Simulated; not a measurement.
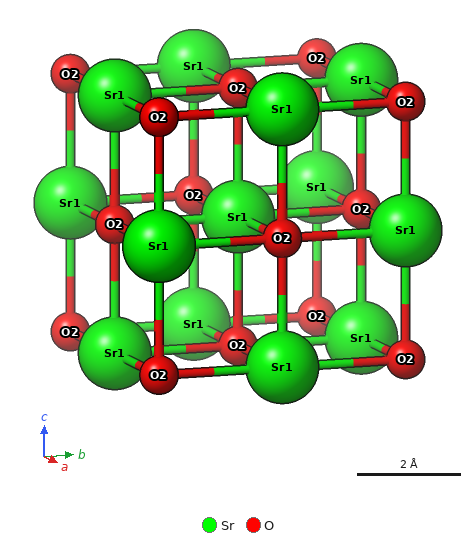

Fig. 1: The structure as given in the input (ball-and-stick view of the cell 4 times as large as that of the calculation, set on its symmetry axes, seen slightly off an axis; atoms are numbered from 1 in the order of the input). An atom can appear more than once, as a periodic image.

Run report: SrO, single-point calculation

The run: single-point calculation of SrO (2 atoms in the cell). Method and program: DFT PBE, scalar-relativistic, plane waves, PAW, no spin polarisation.

The structure derives from an entry of the Crystallography Open Database. It belongs to a series of runs on one base structure; here: the database's cell and atoms. Figures and captions count atoms from 1; the log counts them from 0 in places.

Input:
```yaml
crystal:
  lattice:
    - [0.0, 2.5663, 2.5663]
    - [2.5663, 0.0, 2.5663]
    - [2.5663, 2.5663, 0.0]
  atoms:
    - { symbol: Sr, position: [0.5, 0.5, 0.5] }
    - { symbol: O, position: [0.0, 0.0, 0.0] }
basis:
  ecutwfc: 420
kpoints:
  mp_grid: { grid: [8, 8, 8] }
hamiltonian:
  xc: pbe
scf:
  occupations: { method: gaussian, width: 0.02 }
output:
  forces: true
  stress: true
  eigenvalues: true
  populations: true
  write_density: true
  write_potential: true
  elf: true
  volumetric_format: npy
```

Launch command:
```bash
dft run input.yaml --threads 1 --pin off --max-ram 2560MiB --backend cpu --events-out ev --progress --plain --runs-dir out
```

Log:
```
Engine: dft, aarch64-unknown-linux-gnu
Pseudopotentials: kind: paw
Pseudopotential: Sr, paw, valence charge 10, recommended cutoff 420 eV (normal), Sr.paw
Pseudopotential: O, paw, valence charge 6, recommended cutoff 420 eV (normal), O.paw
Functional definition: PBE
  parameter kappa = 0.804
  parameter beta = 0.06672455060314922
  exchange = pbe_x(kappa = kappa, mu = beta*pi^2/3)
  correlation = pbe_c(beta = beta)
Crystal: 2 atoms, lattice volume = 33.803 Å³
Basis set: ecut = 420 eV, 645 PW (Γ), exchange–correlation on 50×50×50 points (8 copies of the dense FFT grid, shifted against one another)
Bands: 12, of which v1, the nominal top of the filled ones, is band 8 counted from 1 (7 counted from 0)
Symmetry: 48 space group operations
Space group: Fm-3m (ITA 225), of the structure as read, at distance tolerance 3.2e-5 Å
k-points: 29 of 512
Non-local potential: Sr, projectors of the file, l = 0: 3, l = 1: 2, l = 2: 2
Non-local potential: O, projectors of the file, l = 0: 2, l = 1: 2, l = 2: 1
PAW form: soft (Blöchl's): semilocal exchange-correlation on the pseudo side does not see the compensation charge
PAW one-centre angular grid: Sr, 110 points (default); XC on 64 Gauss nodes
PAW one-centre angular grid: O, 110 points (default); XC on 64 Gauss nodes
Initial density: superposition of atomic densities (neutral atoms: chi_scale 0, normalization atom), corrected by the library's trained network
Initial wavefunctions: pseudopotential atomic-orbital guess
Functional: x = pbe(κ = 0.804, μ = 0.2195149727645171), c = pbe(β = 0.06672455060314922)
SCF iter   1: F=—  HF=-4114.615454 eV  |F-HF|=—  |Δ(HF+E_count)|=         —  Δρ=3.61e-4  dr2=5.74e-6  ethr=1.77e-3  ⟨swp⟩=8.9  Hψ=2822  notcnv=0
preconditioner: auto → none  [insulator: Δε(μ)=3.301 eV  Ē_g=16.216 eV  σ=0.020 eV  W_gap=1.00  n_scr=8 (ndim 8)  ℏωp=23.9 eV  f_vac=0.000  D(μ)=0.00/eV (n_scr^D=0)  ε∞_Penn≈3.2]
SCF iter   2: F=—  HF=-4114.616197 eV  |F-HF|=—  |Δ(HF+E_count)|=   7.42e-4  Δρ=4.17e-4  dr2=6.23e-5  ethr=3.59e-8  ⟨swp⟩=4.4  Hψ=1304  notcnv=0
SCF iter   3: F=—  HF=-4114.616226 eV  |F-HF|=—  |Δ(HF+E_count)|=   2.90e-5  Δρ=1.41e-4  dr2=3.81e-6  ethr=3.59e-8  ⟨swp⟩=2.3  Hψ=568  notcnv=0
SCF iter   4: F=—  HF=-4114.616244 eV  |F-HF|=—  |Δ(HF+E_count)|=   1.82e-5  Δρ=6.06e-5  dr2=8.45e-7  ethr=2.38e-8  ⟨swp⟩=3.0  Hψ=564  notcnv=0
SCF iter   5: F=—  HF=-4114.616245 eV  |F-HF|=—  |Δ(HF+E_count)|=   5.97e-7  Δρ=2.46e-5  dr2=1.86e-7  ethr=5.28e-9  ⟨swp⟩=2.0  Hψ=419  notcnv=0
SCF iter   6: F=-4114.616244 eV  HF=-4114.616245 eV  |F-HF|=3.17e-8  |Δ(HF+E_count)|=   1.59e-8  Δρ=9.82e-6  dr2=3.64e-8  ethr=6.25e-10  ⟨swp⟩=9.1  Hψ=2043  notcnv=0
SCF 1 converged in 6 iterations: F = -4114.616244 eV  dr2 = 3.64e-8
  greatest PAW one-centre occupation: 0.987 electrons in one spin orbital (limit 2), on the Sr atom at site 0 (counted from 0), in its partial waves of l = 0
```

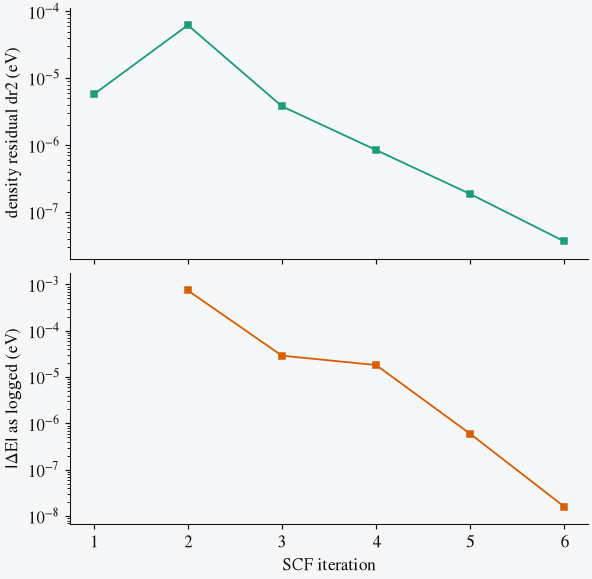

Fig. 2: Convergence of the self-consistent field: density residual dr2 and size of the energy change against the SCF iteration. The residual comes down, with one marked jump up, by a factor of about 10, at step 2.

```
SCF converged after 6 iterations
Free energy (F): -4114.616244 eV
Harris-Foulkes:  -4114.616245 eV  (|F-HF|=3.17e-8)
Internal energy: -4114.616244 eV  (E = F + TS)
E sigma→0 (E₀):  -4114.616244 eV
Fermi energy:    9.652712 eV
--- Per-component energies (eV) ---
  E_band       = -56.765843
  E_kinetic    = 423.487614
  E_local      = -861.439207  (includes V_loc(G=0)·N_el)
  E_nonlocal   = 250.221400
  E_hartree    = 233.146351
  E_xc         = -249.540600
  E_vxc        = -259.392016  (∫ρ·V_xc dr)
  E_paw        = -2852.376999  (= ΣΔE_a)
  E_vpaw       = -75.936031  (= ΣTr[D̂ρ^β])
  E_aug_tail   = 0.002416  (compensation charges beyond the density's cutoff)
  E_ewald      = -1058.117221
  E_smearing   = -0.000000  (= −TS)
  E_closure    = -0.000000  (closes the sum)
  Σ components = -4114.616244   (vs F -4114.616244, Δ=0.00e0)
--- Forces (eV/Å), atoms counted from 1 ---
  atom   1  Sr     0.00000000     0.00000000     0.00000000
  atom   2  O     -0.00000000     0.00000000    -0.00000000
  max |Σ_I F_I| component: 5.26e-30 eV/Å
--- Stress (GPa, compression-positive) ---
        3.324475       0.000000       0.000000
       -0.000000       3.324475      -0.000000
        0.000000      -0.000000       3.324475
  P = ⅓ Tr σ = 3.3245 GPa (33.245 kbar)
--- Band table (eV; the first three rows and the last of 29) ---
  k-point 0: bands = ["-24.2890", "-7.0713", "-5.9220", "-5.9220", "-5.9220", "7.9973", "7.9973", "7.9973", "12.0453", "14.2710", "14.2710", "14.2710"]
  k-point 1: bands = ["-24.2685", "-7.4282", "-5.9344", "-5.9344", "-5.6161", "7.5494", "7.8037", "7.8037", "12.7430", "14.1099", "14.5749", "14.5749"]
  k-point 2: bands = ["-24.2187", "-7.9981", "-5.9638", "-5.9638", "-5.1696", "6.7316", "7.3849", "7.3849", "14.0302", "14.2868", "15.4029", "15.4029"]
  k-point 28: bands = ["-24.1039", "-7.7355", "-6.6087", "-6.6087", "-5.3597", "6.8828", "7.5888", "7.5888", "14.0586", "14.0586", "16.7053", "19.2098"]
--- Löwdin populations: 2 sites ---
  site symbol       q [e]
     0     Sr      8.3497
     1      O      7.3453
  spilling = 0.019061 (of n_electrons = 16.000000)
```

File populations.tsv:
```
# site	symbol	l	j	q
# orbitals = lowdin
# n_electrons = 16.000000
# spilling = 0.019061
0	Sr	0_4S	-	1.948636
0	Sr	0_5S	-	0.427992
0	Sr	1_4P	-	5.973044
1	O	0_2S	-	1.884627
1	O	1_2P	-	5.460719
```

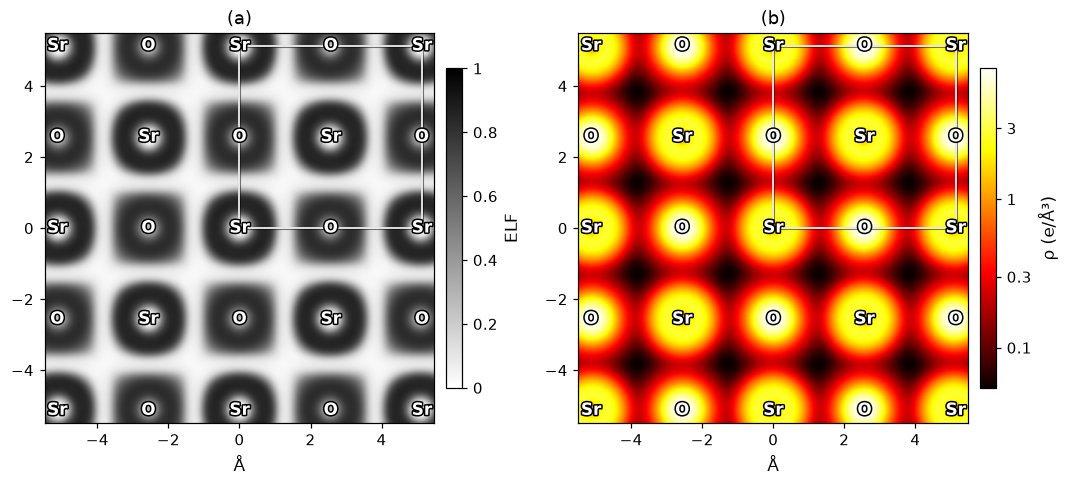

Fig. 3: (a) electron localisation function; (b) valence electron density on the (100) plane of the conventional cell. Away from the nuclei the density in this plane falls to 0.05 e/Å³ at its lowest. The strong features right at Sr lie inside the PAW spheres (semicore, d or f shells) and say nothing about bonding. In a PAW calculation such maps are meaningful between the atoms, not at the nuclei.

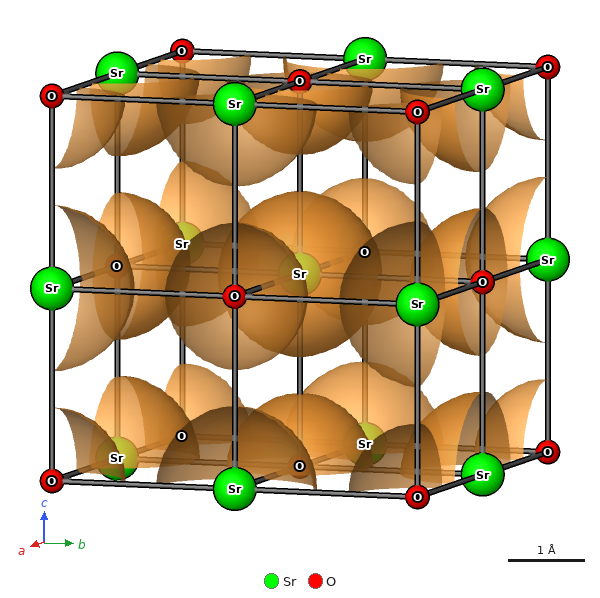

Fig. 4: Isosurface of the valence electron density at 0.4 e/Å³ (orange), seen slightly off an axis. Sticks mark near contacts. The outline is the cell set on symmetry axes. At this value the density breaks into separate islands; it holds about 80 % of the electrons treated as valence (semicore included). It is pinched off along the Sr–O (2.57 Å) contacts. On the grid the lowest density along these lines, outside the cores, is 0.23 e/Å³ (Sr–O, 2.57 Å).

Key numbers:

```json
{"quantity": "outcome", "value": "converged"}
{"quantity": "space group (tolerance 0.01 Å)", "value": "Fm-3m (225)"}
{"quantity": "electrons treated", "value": "16"}
{"quantity": "free energy", "value": "−4114.6162 eV"}
{"quantity": "Fermi energy", "value": "9.653 eV"}
{"quantity": "gap on the k-point mesh", "value": "3.31 eV"}
{"quantity": "pressure", "value": "3.32 GPa"}
{"quantity": "largest force (length of the vector)", "value": "under 0.001 eV/Å"}
{"quantity": "hardware", "value": "1 thread of Arm Neoverse V2, 24 GiB of memory available, shared host"}
{"quantity": "wall time", "value": "1 s"}
{"quantity": "peak memory", "value": "0.27 GiB"}
```
